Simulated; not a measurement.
**Ba2ZrO4 (I4/mmm) as a reference phase**

Aim: the relaxed structure and energy per atom of Ba2ZrO4 (I4/mmm), a reference for formation energies.

Program: an electronic-structure code. Level of theory: plane-wave PAW DFT, PBEsol; relaxation of a reference phase for chemical potentials; PAW set soft_1. Results are calculated unless marked as measured.

## Step 1: Starting point

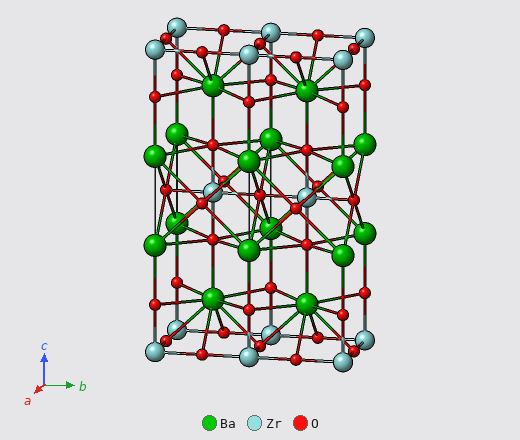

Start, viewed slightly off an axis; barium green, zirconium light teal, oxygen red. 1×2×1 cells are drawn. This picture shows the conventional cell, with its axes. Some periodic images of atoms are drawn too.

## Step 2: Reference phase

Cell and atoms are relaxed together, until forces and stress fall under their thresholds.

File pbesol/input.yaml:

```yaml
crystal:
  lattice:
    - [-2.1017716, 2.1017716, 6.7783206]
    - [2.1017716, -2.1017716, 6.7783206]
    - [2.1017716, 2.1017716, -6.7783206]
  atoms:
    - { symbol: Ba, position: [0.64716992, 0.64716992, 0.0] }
    - { symbol: Ba, position: [0.35283008, 0.35283008, 0.0] }
    - { symbol: Zr, position: [0.0, 0.0, 0.0] }
    - { symbol: O, position: [0.84361918, 0.84361918, 0.0] }
    - { symbol: O, position: [0.15638082, 0.15638082, 0.0] }
    - { symbol: O, position: [0.5, 0.0, 0.5] }
    - { symbol: O, position: [0.0, 0.5, 0.5] }
basis:
  ecutwfc: 420
  xc_grid: 2
hamiltonian:
  xc: pbesol
  pseudopotentials: { kind: paw, paw: { folder: soft_1 }, xc_functional: pbe }
kpoints:
  mp_grid: { grid: [9, 9, 9] }
scf:
  occupations: { method: fermi_dirac, width: 0.01 }
  max_iter: 150
output:
  forces: true
  stress: true
relax:
  f_tol: 0.01
  max_steps: 60
  cell: {}
checkpoint:
  write: "../pbesol.run"
  compress: false
  write_wavefunctions: false
  write_every: 100000
```

Launch:

```bash
$ dft run input.yaml --threads 4 --pin off --max-ram 15073MiB --backend cpu --events-out ev --progress --plain --runs-dir out
```

Numbers of over 12 decimals in the logs are rounded to 6 here.

The log of the run:

```text
[... repeated set-up lines and file paths are left out, and long positions are rounded to six places ...]
basis.fft_grid_basis auto: the FFT boxes are laid along the combinations [[1, 0, 1], [0, 1, 1], [0, 0, 1]] of the cell's own vectors, 4.204, 4.204 and 7.401 Å long. The dense box has 30×30×50 points. [...]
Engine: dft, x86_64-unknown-linux-gnu
Pseudopotentials: kind: paw
Pseudopotential: Ba, paw, valence charge 10, recommended cutoff 420 eV (normal), soft_1/Ba.paw
Pseudopotential: Zr, paw, valence charge 12, recommended cutoff 420 eV (normal), soft_1/Zr.paw
Pseudopotential: O, paw, valence charge 6, recommended cutoff 420 eV (normal), soft_1/O.paw
Functional definition: PBEsol
  exchange = pbesol_x
  correlation = pbesol_c
Crystal: 7 atoms, lattice volume = 119.771 Å³
Basis set: ecut = 420 eV, 2315 PW (Γ), FFT grids on a1+a3, a2+a3, a3, exchange–correlation on 60×60×100 points (8 copies of the dense FFT grid, shifted against one another)
Bands: 35, of which v1, the nominal top of the filled ones, is band 28 counted from 1 (27 counted from 0)
Symmetry: 16 space group operations
Space group: I4/mmm (ITA 139), of the structure as read, at distance tolerance 4.9e-5 Å
k-points: 75 of 729
Non-local potential: Ba, projectors of the file, l = 0: 3, l = 1: 2, l = 2: 2, l = 3: 2
Non-local potential: Zr, projectors of the file, l = 0: 3, l = 1: 2, l = 2: 2, l = 3: 1
Non-local potential: O, projectors of the file, l = 0: 2, l = 1: 2, l = 2: 1
PAW form: soft (Blöchl's): semilocal exchange-correlation on the pseudo side does not see the compensation charge
PAW frozen core: Ba, regenerated for the run's functional, and the local potential with it (the file was generated under x = pbe(κ = 0.804, μ = 0.219515), c = pbe(β = 0.066725))
PAW frozen core: Zr, regenerated for the run's functional, and the local potential with it (the file was generated under x = pbe(κ = 0.804, μ = 0.219515), c = pbe(β = 0.066725))
PAW frozen core: O, regenerated for the run's functional, and the local potential with it (the file was generated under x = pbe(κ = 0.804, μ = 0.219515), c = pbe(β = 0.066725))
PAW one-centre angular grid: Ba, 194 points (default); XC on 64 Gauss nodes
PAW one-centre angular grid: Zr, 590 points (default); XC on 64 Gauss nodes
PAW one-centre angular grid: O, 110 points (default); XC on 64 Gauss nodes
Initial density: superposition of atomic densities (chi_scale 0.1, normalization cell, long waves kept (reshape's long-wave potential 0.14 eV rms))
Initial wavefunctions: pseudopotential atomic-orbital guess
Functional: x = pbesol(κ = 0.804, μ = 0.123457), c = pbesol(β = 0.046)
SCF iter   1: F=—  HF=-18110.695568 eV  |F-HF|=—  |Δ(HF+E_count)|=         —  Δρ=7.44e-2  dr2=5.96e0  ethr=3.10e-3  ⟨swp⟩=9.1  Hψ=14009  notcnv=0
preconditioner: auto → Resta (q_TF=auto, 2.404 Å⁻¹)  ε∞=4.7  [insulator: Δε(μ)=1.962 eV  Ē_g=11.699 eV  σ=0.010 eV  W_gap=1.00  n_scr=32 (ndim 8)  ℏωp=22.5 eV  f_vac=0.000  D(μ)=0.00/eV (n_scr^D=0)  ε∞_Penn≈4.7]
SCF iter   2: F=—  HF=-18109.682676 eV  |F-HF|=—  |Δ(HF+E_count)|=    1.01e0  Δρ=2.88e-2  dr2=1.26e0  ethr=3.10e-3  ⟨swp⟩=3.0  Hψ=5575  notcnv=0  defer=167
SCF iter   3: F=—  HF=-18109.544960 eV  |F-HF|=—  |Δ(HF+E_count)|=   1.38e-1  Δρ=1.43e-2  dr2=2.98e-1  ethr=2.25e-3  ⟨swp⟩=2.3  Hψ=3778  notcnv=0  defer=165
SCF iter   4: F=—  HF=-18109.542478 eV  |F-HF|=—  |Δ(HF+E_count)|=   2.48e-3  Δρ=5.89e-3  dr2=4.93e-2  ethr=5.32e-4  ⟨swp⟩=3.2  Hψ=5366  notcnv=0  defer=161
SCF iter   5: F=—  HF=-18109.544423 eV  |F-HF|=—  |Δ(HF+E_count)|=   1.94e-3  Δρ=3.04e-3  dr2=9.61e-3  ethr=8.80e-5  ⟨swp⟩=3.1  Hψ=4555  notcnv=0  defer=161
SCF iter   6: F=—  HF=-18109.545581 eV  |F-HF|=—  |Δ(HF+E_count)|=   1.16e-3  Δρ=5.93e-4  dr2=5.37e-4  ethr=1.72e-5  ⟨swp⟩=2.1  Hψ=4195  notcnv=0  defer=161
SCF iter   7: F=—  HF=-18109.546264 eV  |F-HF|=—  |Δ(HF+E_count)|=   6.82e-4  Δρ=1.16e-4  dr2=2.56e-5  ethr=9.59e-7  ⟨swp⟩=2.0  Hψ=4179  notcnv=0  defer=161
SCF iter   8: F=—  HF=-18109.546255 eV  |F-HF|=—  |Δ(HF+E_count)|=   8.16e-6  Δρ=2.15e-5  dr2=7.33e-7  ethr=4.57e-8  ⟨swp⟩=2.0  Hψ=4274  notcnv=0  defer=161
SCF iter   9: F=-18109.546256 eV  HF=-18109.546256 eV  |F-HF|=4.35e-9  |Δ(HF+E_count)|=   7.28e-7  Δρ=4.36e-6  dr2=2.29e-8  ethr=1.79e-10  ⟨swp⟩=4.9  Hψ=9670  notcnv=0
SCF 1 converged in 9 iterations: F = -18109.546256 eV  dr2 = 2.29e-8
  greatest PAW one-centre occupation: 0.996 electrons in one spin orbital (limit 2), on the Zr atom at site 2 (counted from 0), in its partial waves of l = 0
relax step   1: F+E_penalty+E_count = -18109.54625608 eV  Δ(F+E_penalty+E_count) = +0.000e0 eV  max|allowed force component| = 8.106e-2 eV/Å  Δτ_max = 0.0000 Å  P = -3.442 GPa  Ω = 119.771 Å³  (9 SCF iters, dr2 threshold 1.00e-7 eV, accepted)
[... the SCF cycles and remarks between the steps are left out from here to the last step ...]
relax step   2: F+E_penalty+E_count = -18109.30361335 eV  Δ(F+E_penalty+E_count) = +2.426e-1 eV  max|allowed force component| = 1.553e0 eV/Å  Δτ_max = 0.1167 Å  P = +6.105 GPa  Ω = 110.820 Å³  energy of the carried Pulay correction = +1.621e-2 eV  (8 SCF iters, dr2 threshold 7.00e-7 eV, rejected (line search))
relax step   3: F+E_penalty+E_count = -18109.59417001 eV  Δ(F+E_penalty+E_count) = -4.791e-2 eV  max|allowed force component| = 9.163e-2 eV/Å  Δτ_max = 0.0183 Å  P = -0.549 GPa  Ω = 116.685 Å³  energy of the carried Pulay correction = +5.449e-3 eV  (11 SCF iters, accepted)
relax step   4: F+E_penalty+E_count = -18109.59722705 eV  Δ(F+E_penalty+E_count) = -3.057e-3 eV  max|allowed force component| = 4.916e-2 eV/Å  Δτ_max = 0.0050 Å  P = +0.113 GPa  Ω = 116.031 Å³  energy of the carried Pulay correction = +6.621e-3 eV  (5 SCF iters, dr2 threshold 7.00e-7 eV, accepted)
relax step   5: F+E_penalty+E_count = -18109.59754457 eV  Δ(F+E_penalty+E_count) = -3.175e-4 eV  max|allowed force component| = 3.311e-2 eV/Å  Δτ_max = 0.0059 Å  P = -0.037 GPa  Ω = 116.052 Å³  energy of the carried Pulay correction = +6.584e-3 eV  (6 SCF iters, dr2 threshold 1.51e-7 eV, accepted)
relax step   6: F+E_penalty+E_count = -18109.59762352 eV  Δ(F+E_penalty+E_count) = -7.894e-5 eV  max|allowed force component| = 5.629e-3 eV/Å  Δτ_max = 0.0013 Å  P = -0.008 GPa  Ω = 116.056 Å³  energy of the carried Pulay correction = +6.577e-3 eV  (6 SCF iters, dr2 threshold 8.19e-8 eV, accepted)
relax step   7: F+E_penalty+E_count = -18109.59765157 eV  Δ(F+E_penalty+E_count) = -2.805e-5 eV  max|allowed force component| = 2.379e-3 eV/Å  Δτ_max = 0.0002 Å  P = -0.006 GPa  Ω = 116.053 Å³  energy of the carried Pulay correction = +6.582e-3 eV  (5 SCF iters, dr2 threshold 1.45e-8 eV, accepted)
relax step   8: F+E_penalty+E_count = -18109.59204441 eV  Δ(F+E_penalty+E_count) = +5.607e-3 eV  max|allowed force component| = 3.929e-3 eV/Å  Δτ_max = 0.0000 Å  P = -0.089 GPa  Ω = 116.053 Å³  stress off target by 9.71e-2 GPa  SCF on the basis re-selected at this cell (its energy is not comparable with the rows above)  (6 SCF iters)
relax step   9: F+E_penalty+E_count = -18109.59223112 eV  Δ(F+E_penalty+E_count) = -1.867e-4 eV  max|allowed force component| = 9.028e-5 eV/Å  Δτ_max = 0.0005 Å  P = -0.001 GPa  Ω = 115.965 Å³  energy of the carried Pulay correction = +1.597e-4 eV  (4 SCF iters, dr2 threshold 2.36e-8 eV, accepted)
iter 1 solved again at ethr=1.78e-7 eV; its pass at ethr=3.10e-3 eV (dr2=9.94e-5 eV) is discarded
SCF iter   1: F=—  HF=-18109.592124 eV  |F-HF|=—  |Δ(HF+E_count)|=         —  Δρ=5.78e-6  dr2=1.86e-8  ethr=1.78e-7  ⟨swp⟩=3.4  Hψ=21077  notcnv=0
eigensolver tolerance schedule: the retry pair's looser diagonalisation over-reported the residual by 5350.04 of it (diagonalisation noise at 0.44 of the residual, at the tolerance the schedule requests for it); [...]
SCF iter   2: F=—  HF=-18109.592101 eV  |F-HF|=—  |Δ(HF+E_count)|=   2.27e-5  Δρ=3.26e-6  dr2=6.77e-9  ethr=3.32e-11  ⟨swp⟩=3.0  Hψ=5257  notcnv=0
SCF iter   3: F=—  HF=-18109.592101 eV  |F-HF|=—  |Δ(HF+E_count)|=   5.15e-9  Δρ=8.85e-7  dr2=7.20e-10  ethr=1.21e-11  ⟨swp⟩=2.0  Hψ=3921  notcnv=0
SCF iter   4: F=—  HF=-18109.592101 eV  |F-HF|=—  |Δ(HF+E_count)|=  4.00e-10  Δρ=5.64e-7  dr2=1.96e-10  ethr=1.29e-12  ⟨swp⟩=2.0  Hψ=4275  notcnv=0
SCF iter   5: F=-18109.592101 eV  HF=-18109.592101 eV  |F-HF|=2.91e-11  |Δ(HF+E_count)|=  3.27e-11  Δρ=3.01e-7  dr2=4.51e-11  ethr=1.00e-12  ⟨swp⟩=4.5  Hψ=8911  notcnv=0
SCF 10 converged in 5 iterations: F = -18109.592101 eV  dr2 = 4.51e-11
relax step  10: F+E_penalty+E_count = -18109.59210102 eV  Δ(F+E_penalty+E_count) = +1.301e-4 eV  max|allowed force component| = 9.159e-5 eV/Å  Δτ_max = 0.0000 Å  P = -0.002 GPa  Ω = 115.965 Å³  stress off target by 2.54e-3 GPa  SCF on the basis re-selected at this cell (its energy is not comparable with the rows above)  (5 SCF iters)
basis re-selected at this cell: Δ(F+E_penalty+E_count) = +1.301e-4 eV, ΔP = -0.001 GPa vs the last step (what re-selecting the basis moved, of the pressure what is left beyond the Pulay correction that the steps carried, after the strain that the cell walked [...]
SCF converged after 5 iterations
Free energy (F): -18109.592101 eV
Harris-Foulkes:  -18109.592101 eV  (|F-HF|=2.91e-11)
Internal energy: -18109.592101 eV  (E = F + TS)
E sigma→0 (E₀):  -18109.592101 eV
Fermi energy:    10.646480 eV
--- Per-component energies (eV) ---
  E_band       = -120.365676
  E_kinetic    = 1312.332259
  E_local      = -2926.116867  (includes V_loc(G=0)·N_el)
  E_nonlocal   = 472.888805
  E_hartree    = 1090.415918
  E_xc         = -834.878462
  E_vxc        = -808.635668  (∫ρ·V_xc dr)
  E_paw        = -13756.195662  (= ΣΔE_a)
  E_vpaw       = -351.668971  (= ΣTr[D̂ρ^β])
  E_aug_tail   = 0.003040  (compensation charges beyond the density's cutoff)
  E_ewald      = -3468.650881
  E_core_change = 0.609748  (= ΣΔE_core)
  E_smearing   = -0.000000  (= −TS)
  E_closure    = 0.000000  (closes the sum)
  Σ components = -18109.592101   (vs F -18109.592101, Δ=0.00e0)
--- Forces (eV/Å), atoms counted from 1 ---
  atom   1  Ba    -0.00000000    -0.00000000     0.00009159
  atom   2  Ba     0.00000000     0.00000000    -0.00009159
  atom   3  Zr     0.00000000     0.00000000     0.00000000
  atom   4  O      0.00000000    -0.00000000    -0.00008175
  atom   5  O      0.00000000     0.00000000     0.00008175
  atom   6  O      0.00000000     0.00000000    -0.00000000
  atom   7  O      0.00000000     0.00000000    -0.00000000
  max |Σ_I F_I| component: 2.17e-19 eV/Å
--- Stress (GPa, compression-positive) ---
       -0.002409       0.000000       0.000000
        0.000000      -0.002409       0.000000
        0.000000       0.000000      -0.002545
  P = ⅓ Tr σ = -0.0025 GPa (-0.025 kbar)
--- Relaxed structure (8 steps of the walk, 7 accepted, 2 SCFs on fresh bases) ---
  F+E_penalty+E_count = -18109.59210102 eV   max|allowed force component| = 9.159e-5 eV/Å   (the final SCF, on the basis selected at the relaxed cell)
  cell:  # Å, volume = 115.9653 Å³
    - [-2.086029, 2.086029, 6.662349]
    - [2.086029, -2.086029, 6.662349]
    - [2.086029, 2.086029, -6.662349]
  atoms:
    - { symbol: Ba, position: [0.647073, 0.647073, 0] }
    - { symbol: Ba, position: [0.352927, 0.352927, 0] }
    - { symbol: Zr, position: [0, 0, 0] }
    - { symbol: O, position: [0.841708, 0.841708, 0] }
    - { symbol: O, position: [0.158292, 0.158292, 0] }
    - { symbol: O, position: [0.5, 0, 0.5] }
    - { symbol: O, position: [0, 0.5, 0.5] }
```

Wall time 32 s (4 threads of Intel Xeon Platinum 8259CL at 2.50GHz (Skylake/Cascade Lake), shared host); peak memory 0.69 GiB.

The steps of the relaxation:

| step | energy less that of the first step (eV) | largest force component (eV/Å) | pressure (GPa) | volume (Å³) |
| --- | --- | --- | --- | --- |
| 1 | 0.0000 | 0.0811 | -3.44 | 119.77 |
| 2 | 0.2426 | 1.5529 | 6.11 | 110.82 |
| 3 | -0.0479 | 0.0916 | -0.55 | 116.68 |
| 4 | -0.0510 | 0.0492 | 0.11 | 116.03 |
| 5 | -0.0513 | 0.0331 | -0.04 | 116.05 |
| 6 | -0.0514 | 0.0056 | -0.01 | 116.06 |
| 7 | -0.0514 | 0.0024 | -0.01 | 116.05 |
| 8 | -0.0458 | 0.0039 | -0.09 | 116.05 |
| 9 | -0.0460 | 0.0001 | 0.00 | 115.97 |
| 10* | -0.0458 | 0.0001 | 0.00 | 115.97 |

Relaxation steps marked * repeat the geometry before them on a plane-wave basis chosen anew for their cell, so energy and pressure can jump there. The log counts 2 steps on a newly chosen plane-wave basis, not all of them marked here; energy and pressure can jump at such steps. Relaxation step 2 was tried and not accepted.

The run keeps the 16 symmetry operations that it works with, so distortions that break them were not tested.

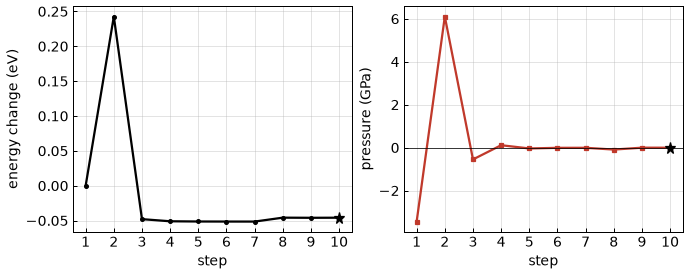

Energy and pressure along the relaxation. Stars mark steps on a basis chosen anew.

| conventional cell, symmetrised | before | after | change |
| --- | --- | --- | --- |
| a (Å) | 4.204 | 4.172 | -0.7 % |
| b (Å) | 4.204 | 4.172 | -0.7 % |
| c (Å) | 13.557 | 13.325 | -1.7 % |
| volume (Å³/atom) | 17.11 | 16.57 | -3.2 % |

The atoms that moved most (Å, as changes of fractional coordinates times the final cell):

| atom | dx | dy | dz | length |
| --- | --- | --- | --- | --- |
| O5 | 0.000 | 0.000 | 0.025 | 0.025 |
| O4 | 0.000 | 0.000 | -0.025 | 0.025 |

Final coordinates:

```xyz
7
Lattice="-2.0860 2.0860 6.6623 2.0860 -2.0860 6.6623 2.0860 2.0860 -6.6623" Properties=species:S:1:pos:R:3 pbc="T T T"
Ba    0.0000    0.0000    8.6221
Ba    0.0000    0.0000    4.7026
Zr    0.0000    0.0000    0.0000
O     0.0000    0.0000   11.2155
O     0.0000    0.0000    2.1092
O     0.0000    2.0860    0.0000
O     2.0860    0.0000    0.0000
```

Numbers from this step:

| Quantity | Value |
| --- | --- |
| energy per atom on the program's zero | -2587.0846 eV |

The relaxation ends with a largest force component of 9.2e-5 eV/Å and a pressure of 0.00 GPa.

## Step 3: Results

```yaml
formation_energy_from_ba_bcc_zr_hcp_and_o_o2_molecule: -3.179 eV/atom
volume_per_atom_start_and_end: 17.11 and 16.57 Å³
cell_vectors_at_the_end_lengths: 7.286, 7.286, 7.286 Å
```

**Reading.** The cell shrank by 3.2 % in volume. First to last step the energy falls by 0.046 eV, across changes of basis; the largest move, 0.025 Å, is that of O5 and 1 other atom alike. The energy per atom is on the program's own zero and has a meaning only in differences between runs alike.

[Logs are printed without paths, hosts, clocks, repeated set-up lines and the standing remarks that a program may print on its own settings, such as how far it seeks lower states.]

[Elemental Th, Pa, Ac and Ra were run at their measured lattice, without relaxation.]

[Hosts, paths, dates, database ids (printed as entryN), source tags and the programs' standing remarks are cut or masked in the printed files.]
